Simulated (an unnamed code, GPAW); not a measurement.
**Co3HgP (model structure): what the settings do to the optical spectrum**

Settings are changed, step by step, from a base run on Co3HgP (model structure). The cell was made here by substitution or stacking, whether or not such a phase is known. It was built so: All Cd replaced by Hg and N replaced by P in the Pm-3m structure of CdCo3N. The cell is first relaxed with the unnamed code.

Method: DFT, revPBE, plane-wave PAW (GPAW data sets), scalar-relativistic, RPA, optical limit, in GPAW 26.7.0.

## (1) The starting structure

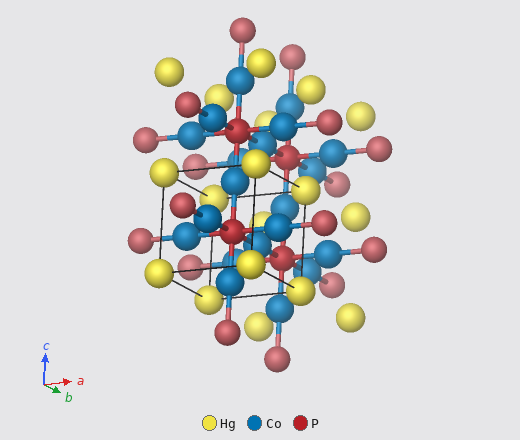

The starting structure, seen from a free direction (mercury yellow, cobalt blue, phosphorus red). 1×2×2 cells are drawn. Some periodic images of atoms are drawn too.

As a file:

```cif
data_structure
_symmetry_space_group_name_H-M 'Pm-3m'
_symmetry_Int_Tables_number 221
_cell_length_a 3.9818
_cell_length_b 3.9818
_cell_length_c 3.9818
_cell_angle_alpha 90.000
_cell_angle_beta 90.000
_cell_angle_gamma 90.000
_cell_volume 63.13
loop_
_atom_site_label
_atom_site_type_symbol
_atom_site_symmetry_multiplicity
_atom_site_Wyckoff_symbol
_atom_site_fract_x
_atom_site_fract_y
_atom_site_fract_z
_atom_site_occupancy
Hg1 Hg 1 a 0.00000 0.00000 0.00000 1
Co1 Co 3 c 0.50000 0.50000 0.00000 1
P1 P 1 b 0.50000 0.50000 0.50000 1
```

## (2) Relaxation

Spectra hang on bond lengths, so the cell is first brought to its minimum.

This step: DFT, revPBE, plane-wave PAW, default files, scalar-relativistic, relaxation (unnamed code).

Input file input.yaml:

```yaml
crystal:
  lattice:
    - [3.98184105, 0.0, 0.0]
    - [0.0, 3.98184105, 0.0]
    - [0.0, 0.0, 3.98184105]
  atoms:
    - { symbol: Hg, position: [0.0, 0.0, 0.0] }
    - { symbol: Co, position: [0.5, 0.5, 0.0], spin: 2.0 }
    - { symbol: Co, position: [0.5, 0.0, 0.5], spin: 2.0 }
    - { symbol: Co, position: [0.0, 0.5, 0.5], spin: 2.0 }
    - { symbol: P, position: [0.5, 0.5, 0.5] }
magnetization:
  spin_polarized: true
kpoints:
  mp_grid: { grid: [6, 6, 6] }
scf:
  occupations: { method: fermi_dirac, width: 0.05 }
hamiltonian:
  xc: revpbe
output:
  forces: true
  stress: true
relax:
  f_tol: 0.02
  max_steps: 50
  cell: {}
```

Started as:

```bash
> dft run input.yaml --threads 1 --pin off --max-ram 4096MiB --backend cpu --events-out ev --progress --plain --runs-dir out
```

Numbers of over 12 decimals in the logs are rounded to 6 here.

Log:

```text
Engine: dft, x86_64-unknown-linux-gnu
Pseudopotentials: kind: paw
Pseudopotential: Hg, paw, valence charge 20, recommended cutoff 420 eV (normal), Hg.paw
Pseudopotential: Co, paw, valence charge 17, recommended cutoff 420 eV (normal), Co.paw
Pseudopotential: P, paw, valence charge 5, recommended cutoff 420 eV (normal), P.paw
Functional definition: revPBE
[...]
cell:  # Å, volume = 74.4592 Å³
    - [4.207003, 0, 0]
    - [0, 4.207003, 0.0]
    - [0, 0.0, 4.207003]
  atoms:
    - { symbol: Hg, position: [0, 0, 0] }
    - { symbol: Co, position: [0.5, 0.5, 0] }
    - { symbol: Co, position: [0.5, 0, 0.5] }
    - { symbol: Co, position: [0, 0.5, 0.5] }
    - { symbol: P, position: [0.5, 0.5, 0.5] }
[key lines of the parts left out:]
SCF converged after 9 iterations
Magnetization: 2.7095 μB (39.3547 up, 36.6453 down)
Free energy (F): -29969.650580 eV
Fermi energy:    14.690814 eV
P = ⅓ Tr σ = -0.0034 GPa (-0.034 kbar)
```

The job ended after 54 s (1 thread of Intel Xeon Platinum 8488C (Sapphire Rapids), shared host; peak memory 0.51 GiB).

Relaxation path:

| step | energy less that of the first step (eV) | largest force component (eV/Å) | pressure (GPa) | volume (Å³) |
| --- | --- | --- | --- | --- |
| 1 | 0.0000 | 0.0000 | 29.23 | 63.13 |
| 2 | -0.8341 | 0.0000 | 3.80 | 72.00 |
| 3 | -0.8552 | 0.0000 | 0.85 | 73.54 |
| 4 | -0.8561 | 0.0000 | 0.03 | 74.00 |
| 5* | -0.8780 | 0.0000 | 0.72 | 74.00 |
| 6 | -0.8788 | 0.0000 | 0.08 | 74.41 |
| 7 | -0.8788 | 0.0000 | 0.00 | 74.46 |
| 8* | -0.8790 | 0.0000 | 0.00 | 74.46 |

Relaxation steps marked * repeat the geometry before them on a plane-wave basis chosen anew for their cell, so energy and pressure can jump there.

Forces are held to the 48 operations that the run works with; a distortion that breaks them can't arise in this run.

| conventional cell, symmetrised | before | after | change |
| --- | --- | --- | --- |
| a (Å) | 3.982 | 4.207 | +5.7 % |
| b (Å) | 3.982 | 4.207 | +5.7 % |
| c (Å) | 3.982 | 4.207 | +5.7 % |
| volume (Å³/atom) | 12.63 | 14.89 | +17.9 % |

Final coordinates:

```xyz
5
Lattice="4.2070 0.0000 0.0000 0.0000 4.2070 0.0000 0.0000 0.0000 4.2070" Properties=species:S:1:pos:R:3 pbc="T T T"
Hg    0.0000    0.0000    0.0000
Co    2.1035    2.1035    0.0000
Co    2.1035    0.0000    2.1035
Co    0.0000    2.1035    2.1035
P     2.1035    2.1035    2.1035
```

The relaxation ends with a pressure of 0.00 GPa.

## (3) Ground state

First the ground state: is it a metal or has it a gap?

This step: DFT, revPBE, plane-wave PAW (GPAW data sets), scalar-relativistic, ground state (GPAW 26.7.0).

Input file gs.py:

```python
from ase import Atoms
from ase.dft.bandgap import bandgap
from gpaw import GPAW, PW, FermiDirac

atoms = Atoms(['Hg', 'Co', 'Co', 'Co', 'P'],
              cell=[[4.207003076500, 0.000000000000, 0.000000000000],
                    [0.000000000000, 4.207003076500, 0.000000000000],
                    [0.000000000000, 0.000000000000, 4.207003076500]],
              scaled_positions=[[0.000000000000, 0.000000000000, 1.000000000000],
                                [0.500000000000, 0.500000000000, 1.000000000000],
                                [0.500000000000, 1.000000000000, 0.500000000000],
                                [0.000000000000, 0.500000000000, 0.500000000000],
                                [0.500000000000, 0.500000000000, 0.500000000000]],
              pbc=[True, True, True])
atoms.set_initial_magnetic_moments([0.0, 2.0, 2.0, 2.0, 0.0])
atoms.calc = GPAW(mode=PW(400), xc='revPBE', kpts={'size': (5, 5, 5), 'gamma': True},
                  occupations=FermiDirac(0.05), maxiter=150, txt='gs.txt')
print('energy (eV)', atoms.get_potential_energy())
print('Fermi level (eV)', atoms.calc.get_fermi_level())
print('valence electrons', atoms.calc.get_number_of_electrons())
print('gap (eV)', bandgap(atoms.calc, output=None)[0])
print('direct gap (eV)', bandgap(atoms.calc, direct=True, output=None)[0])
print('moments', atoms.get_magnetic_moments().round(3).tolist())
atoms.calc.write('gs.gpw')
```

Started as:

```bash
> OMP_NUM_THREADS=1 python gs.py
```

Log:

```text
__  _  _
 | _ |_)|_||  |
 |__||  | ||/\| - 26.7.0

Versions:
  Python: 3.12.14
  ASE:    3.29.0
  Numpy:  2.5.5
  Scipy:  1.18.1
  Libxc:  7.0.0

Input parameters:
  mode=PW(ecut=400.0),
  kpts=MonkhorstPack(size=(5, 5, 5), gamma=True),
  maxiter=150,
  occupations=Occupations(name='fermi-dirac', width=0.05, fixmagmom=False),
  xc=XC(name='revPBE')

Diagonalizing LCAO Hamiltonian
Converting LCAO to pw mode
[...]
|         32 |        13.219 |     0.000 |        13.182 |     0.000 |
|        ... |               |           |               |           |
|         37 |        24.162 |     0.000 |        24.176 |     0.000 |

No gap
No difference between direct/indirect transitions

--- standard output ---
energy (eV) -27.072859
Fermi level (eV) 8.483921
valence electrons 50.0
gap (eV) 0.0
direct gap (eV) 0.0
moments [-0.035, 0.934, 0.934, 0.934, -0.02]
[key lines of the parts left out:]
Converged in 19 steps
Free energy:     -27.091221
dipole moment: (-25.744585, -25.744585, -25.744585)  # |e|*Ang
```

Read-outs, printed or worked out from the files:

| Property | Result |
| --- | --- |
| energy | -27.07 eV |
| Fermi energy | 8.484 eV |
| electrons | 50 |
| site moments | -0.035, 0.934, 0.934, 0.934, -0.02 μB |

There are states at the Fermi level within the smearing, so the occupations stay smeared and the carriers get a Drude term.

## (4) Bands for the response

At the fixed density, many empty bands are solved on the mesh of the response, since the spectrum sums over them.

This step: DFT, revPBE, plane-wave PAW (GPAW data sets), scalar-relativistic, bands at fixed density (GPAW 26.7.0).

Input file nscf.py:

```python
from ase.dft.bandgap import bandgap
from gpaw import GPAW, FermiDirac

calc = GPAW('gs.gpw').fixed_density(kpts={'size': (8, 8, 8), 'gamma': True}, nbands=57, convergence={'bands': 51},
                                    occupations=FermiDirac(0.05), txt='nscf.txt')
print('gap (eV)', bandgap(calc, output=None)[0])
print('direct gap (eV)', bandgap(calc, direct=True, output=None)[0])
print('top band over the Fermi level (eV)', min(calc.get_eigenvalues(kpt=k)[50] for k in range(len(calc.get_ibz_k_points()))) - calc.get_fermi_level())
calc.write('full.gpw', mode='all')
```

Started as:

```bash
> OMP_NUM_THREADS=1 python nscf.py
```

Log:

```text
Diagonalizing LCAO Hamiltonian
Converting LCAO to pw mode
convergence criteria:
- Maximum integral of absolute [eigenst]ate change: 4e-08 eV^2 / valence electron
maximum number of iterations: 150

SCF iterations
|iter     |      energy | eigst |  dens |  magmom |
|iter:   1||             | +2.46 |       |  +2.6969|
|iter:   2||             | +1.48 |       |  +2.6969|
|iter:   3||             | +0.30 |       |  +2.6969|
[...]
|iter:  16||             | -7.11 |       |  +2.6969|
|iter:  17||             | -7.32 |       |  +2.6969|
|iter:  18||             | -7.59c|       |  +2.6969|
SCF steps: 18
  __  _  _
 | _ |_)|_||  |
 |__||  | ||/\| - 26.7.0

Versions:
  Python: 3.12.14
  ASE:    3.29.0
  Numpy:  2.5.5
  Scipy:  1.18.1
  Libxc:  7.0.0

Input parameters:
  mode=PW(ecut=400.0),
  convergence={'bands': 51},
  gpts=array([20, 20, 20]),
  kpts=MonkhorstPack(size=(8, 8, 8), gamma=True),
  maxiter=150,
  nbands=57,
  occupations=Occupations(name='fermi-dirac', width=0.05, fixmagmom=False),
  parallel={},
  xc=XC(name='revPBE')

--- standard output ---
gap (eV) 0.0
direct gap (eV) 0.0
top band over the Fermi level (eV) 21.012397
```

## (5) Dielectric function, RPA

Transitions between filled and empty bands, summed over the zone, give the optical response, so mesh, band count and broadening shape it.

The induced potential is part of this response.

This step: DFT, revPBE, plane-wave PAW (GPAW data sets), scalar-relativistic, RPA, optical limit (GPAW 26.7.0).

Input file df.py:

```python
from gpaw.response.df import DielectricFunction

df = DielectricFunction('full.gpw', frequencies={'type': 'nonlinear', 'domega0': 0.03, 'omega2': 8},
                        ecut=50,
                        eta=0.05,
                        nbands=51,
                        rate=0.2,
                        txt='df.txt')
for direction in ['x']:
    df.get_dielectric_function(xc='RPA', direction=direction, filename=f'df_{direction}.csv')
```

Started as:

```bash
> OMP_NUM_THREADS=1 python df.py
```

Log:

```text
Using integrator: PointIntegrator
NonLinearFrequencyDescriptor(from 0.000 to 87.150 eV, 528 points)
Nonperiodic BCs:  [False False False]
Using integrator: PointIntegrator
NonLinearFrequencyDescriptor(from 0.000 to 87.150 eV, 528 points)
Nonperiodic BCs:  [False False False]
Using integrator: PointIntegrator

Calculating chi0 body with:
    Ground state adapter containing:
    Number of spins: 2
    Number of kpoints: 512
    Number of irreducible kpoints: 35
    Number of completely occupied states: 18
    Number of partially occupied states: 28

[...]
Integral kind: spectral function wings

Calculating drude chi0 with:
    Number of frequency points:528
    Plasma frequency decay rate: 0.2 eV

    Ground state adapter containing:
    Number of spins: 2
    Number of kpoints: 512
    Number of irreducible kpoints: 35
    Number of completely occupied states: 18
    Number of partially occupied states: 28

Symmetries of q_c:
    Direct symmetries (Uq -> q): 48
    Indirect symmetries (TUq -> q): 0
In total 48 allowed symmetries.

35 groups of equivalent kpoints. 93.1640625% reduction.

Integral kind: intraband
Plasma frequency:
[[2.94-0.j 0.  +0.j 0.  +0.j]
 [0.  +0.j 2.94-0.j 0.  +0.j]
 [0.  +0.j 0.  +0.j 2.94-0.j]]
```

Sum at mesh points, not converged in k. Im ε, E ∥ x against photon energy; read off at these points:

| photon energy (eV) | Im ε, E ∥ x |
| --- | --- |
| 0.7 | 50.8 |
| 1.0 | 23.3 |
| 2.0 | 12.3 |
| 3.0 | 12.6 |
| 3.4 | 15.1 |
| 4.0 | 10.3 |
| 5.0 | 5.85 |
| 6.0 | 5.17 |
| 7.0 | 5.95 |
| 8.0 | 3.70 |
| 9.0 | 2.73 |
| 10.0 | 1.69 |
| 11.0 | 1.49 |
| 12.0 | 1.50 |
| 13.0 | 1.09 |
| 14.0 | 0.877 |
| 15.0 | 1.00 |
| 16.0 | 0.999 |
| 17.0 | 0.900 |
| 18.0 | 0.760 |
| 19.0 | 0.592 |
| 20.0 | 0.503 |

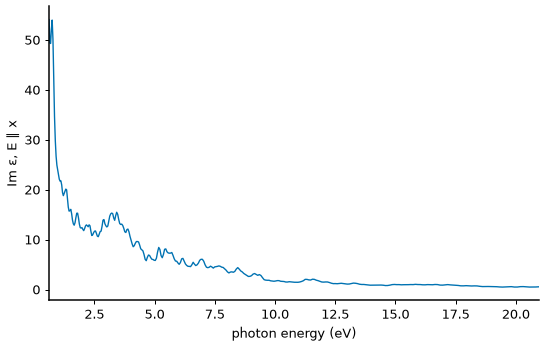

Im ε, E ∥ x, plotted against photon energy.

The most distinct maxima of the Im ε, E ∥ x lie at 0.75 and 3.43 eV, the highest at 0.748 eV.

## (6) Tetrahedron sum

Tetrahedron integration interpolates energies linearly between mesh points.

df.py: that of step 5 with these lines changed.

```diff
@@ -6,2 +6,3 @@
                         nbands=51,
+                        integrationmode='tetrahedron integration',
                         rate=0.2,
```

Started as:

```bash
> OMP_NUM_THREADS=1 python df.py
```

Log:

```text
Using integrator: TetrahedronIntegrator
NonLinearFrequencyDescriptor(from 0.000 to 87.150 eV, 528 points)
Nonperiodic BCs:  [False False False]
Using integrator: TetrahedronIntegrator
NonLinearFrequencyDescriptor(from 0.000 to 87.150 eV, 528 points)
Nonperiodic BCs:  [False False False]
Using integrator: TetrahedronIntegrator

Calculating chi0 body with:
    Ground state adapter containing:
    Number of spins: 2
    Number of kpoints: 512
    Number of irreducible kpoints: 35
    Number of completely occupied states: 18
    Number of partially occupied states: 28

[...]
In total 48 allowed symmetries.

35 groups of equivalent kpoints. 93.1640625% reduction.

Calculating drude chi0 with:
    Number of frequency points:528
    Plasma frequency decay rate: 0.2 eV

    Ground state adapter containing:
    Number of spins: 2
    Number of kpoints: 512
    Number of irreducible kpoints: 35
    Number of completely occupied states: 18
    Number of partially occupied states: 28

Symmetries of q_c:
    Direct symmetries (Uq -> q): 48
    Indirect symmetries (TUq -> q): 0
In total 48 allowed symmetries.

35 groups of equivalent kpoints. 93.1640625% reduction.

Plasma frequency:
[[2.91+0.j 0.  -0.j 0.  +0.j]
 [0.  +0.j 2.91+0.j 0.  +0.j]
 [0.  +0.j 0.  +0.j 2.91+0.j]]
```

The tetrahedron sum gives smoother curves; where it departs from the point sum, at least one of the two isn't converged on this mesh.

The runs together. Table of Im ε by photon energy; read off at these points:

| photon energy (eV) | base run | tetrahedron sum |
| --- | --- | --- |
| 0.7 | 50.8 | 53.7 |
| 1.0 | 23.3 | 22.0 |
| 2.0 | 12.3 | 11.8 |
| 3.0 | 12.6 | 12.3 |
| 3.4 | 15.1 | 15.5 |
| 4.0 | 10.3 | 11.0 |
| 5.0 | 5.85 | 6.73 |
| 6.0 | 5.17 | 6.21 |
| 7.0 | 5.95 | 4.66 |
| 8.0 | 3.70 | 4.01 |
| 9.0 | 2.73 | 2.97 |
| 10.0 | 1.69 | 1.98 |
| 11.0 | 1.49 | 1.50 |
| 12.0 | 1.50 | 1.66 |
| 13.0 | 1.09 | 1.12 |
| 14.0 | 0.877 | 0.915 |
| 15.0 | 1.00 | 0.976 |
| 16.0 | 0.999 | 0.968 |
| 17.0 | 0.900 | 0.957 |
| 18.0 | 0.760 | 0.763 |
| 19.0 | 0.592 | 0.576 |
| 20.0 | 0.503 | 0.548 |

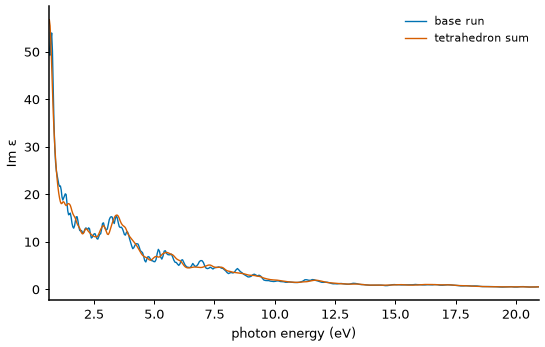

Im ε against photon energy.

## (7) A changed input

In this try the input is made faulty on purpose, to show what that does.

Input file df.py:

```python
from gpaw.response.df import DielectricFunction

df = DielectricFunction('full.gpw', frequencies={'type': 'nonlinear', 'domega0': 0.03, 'omega2': 8},
                        ecut=1,
                        eta=0.05,
                        nbands=51,
                        rate=0.2,
                        txt='df.txt')
for direction in ['x']:
    df.get_dielectric_function(xc='RPA', direction=direction, filename=f'df_{direction}.csv')
```

Started as:

```bash
> OMP_NUM_THREADS=1 python df.py
```

Log:

```text
Using integrator: PointIntegrator
NonLinearFrequencyDescriptor(from 0.000 to 87.150 eV, 528 points)
Nonperiodic BCs:  [False False False]
Using integrator: PointIntegrator
NonLinearFrequencyDescriptor(from 0.000 to 87.150 eV, 528 points)
Nonperiodic BCs:  [False False False]
Using integrator: PointIntegrator

Calculating chi0 body with:
    Ground state adapter containing:
    Number of spins: 2
    Number of kpoints: 512
    Number of irreducible kpoints: 35
    Number of completely occupied states: 18
    Number of partially occupied states: 28

    Linear response parametrization:
    q_c: [0.0, 0.0, 0.0]
    Number of frequency points: 528
    Planewave cutoff: 1.0
    Number of bands: 51
    Number of planewaves: 1
    Broadening (eta): 0.05

Integrating chi0 body.

Symmetries of q_c:
    Direct symmetries (Uq -> q): 48
    Indirect symmetries (TUq -> q): 0
In total 48 allowed symmetries.

35 groups of equivalent kpoints. 93.1640625% reduction.

Integral kind: spectral function

Calculating chi0 optical extensions with:
    Ground state adapter containing:
    Number of spins: 2
    Number of kpoints: 512
    Number of irreducible kpoints: 35
    Number of completely occupied states: 18
    Number of partially occupied states: 28

    Linear response parametrization:
    Number of frequency points: 528
    Planewave cutoff: 1.0
    Number of bands: 51
    Number of planewaves: 1
    Broadening (eta): 0.05
Integrating chi0 head and wings.

Symmetries of q_c:
    Direct symmetries (Uq -> q): 48
    Indirect symmetries (TUq -> q): 0
In total 48 allowed symmetries.

35 groups of equivalent kpoints. 93.1640625% reduction.

Integral kind: spectral function wings

Calculating drude chi0 with:
    Number of frequency points:528
    Plasma frequency decay rate: 0.2 eV

    Ground state adapter containing:
    Number of spins: 2
    Number of kpoints: 512
    Number of irreducible kpoints: 35
    Number of completely occupied states: 18
    Number of partially occupied states: 28

Symmetries of q_c:
    Direct symmetries (Uq -> q): 48
    Indirect symmetries (TUq -> q): 0
In total 48 allowed symmetries.

35 groups of equivalent kpoints. 93.1640625% reduction.

Integral kind: intraband
Plasma frequency:
[[2.94-0.j 0.  +0.j 0.  +0.j]
 [0.  +0.j 2.94-0.j 0.  +0.j]
 [0.  +0.j 0.  +0.j 2.94-0.j]]
```

The run finished. A setting was moved off its sound value on purpose, so it serves as a test and not as the result.

The fault put into the input: a local-field cutoff so low that hardly any G vector is left.

The base run's input doesn't have this fault.

The runs together. Table of Im ε by photon energy; read off at these points:

| photon energy (eV) | sound run | this run |
| --- | --- | --- |
| 0.7 | 50.8 | 51.0 |
| 1.0 | 23.3 | 23.5 |
| 2.0 | 12.3 | 12.4 |
| 3.0 | 12.6 | 12.9 |
| 3.4 | 15.1 | 14.8 |
| 4.0 | 10.3 | 9.55 |
| 5.0 | 5.85 | 5.84 |
| 6.0 | 5.17 | 4.93 |
| 7.0 | 5.95 | 5.68 |
| 8.0 | 3.70 | 4.01 |
| 9.0 | 2.73 | 2.98 |
| 10.0 | 1.69 | 1.89 |
| 11.0 | 1.49 | 1.72 |
| 12.0 | 1.50 | 1.54 |
| 13.0 | 1.09 | 1.20 |
| 14.0 | 0.877 | 0.958 |
| 15.0 | 1.00 | 1.15 |
| 16.0 | 0.999 | 1.19 |
| 17.0 | 0.900 | 1.05 |
| 18.0 | 0.760 | 0.779 |
| 19.0 | 0.592 | 0.551 |
| 20.0 | 0.503 | 0.449 |

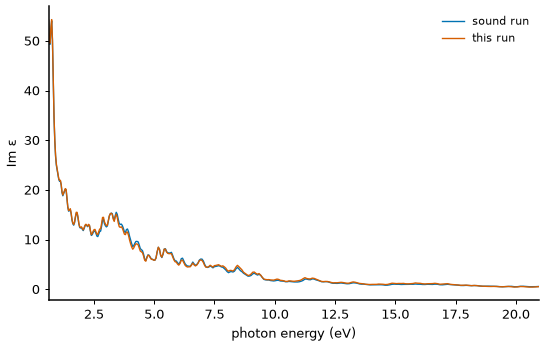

Im ε against photon energy.

(Part 1 of 2 ends here.)

[Machine, clock and banner lines and Python warnings are left out of the logs.]

[Logs are printed without paths, hosts, clocks, repeated set-up lines and the standing remarks that a program may print on its own settings, such as how far it seeks lower states.]

[Hosts, paths, dates, database ids (printed as entryN), source tags and the programs' standing remarks are cut or masked in the printed files.]
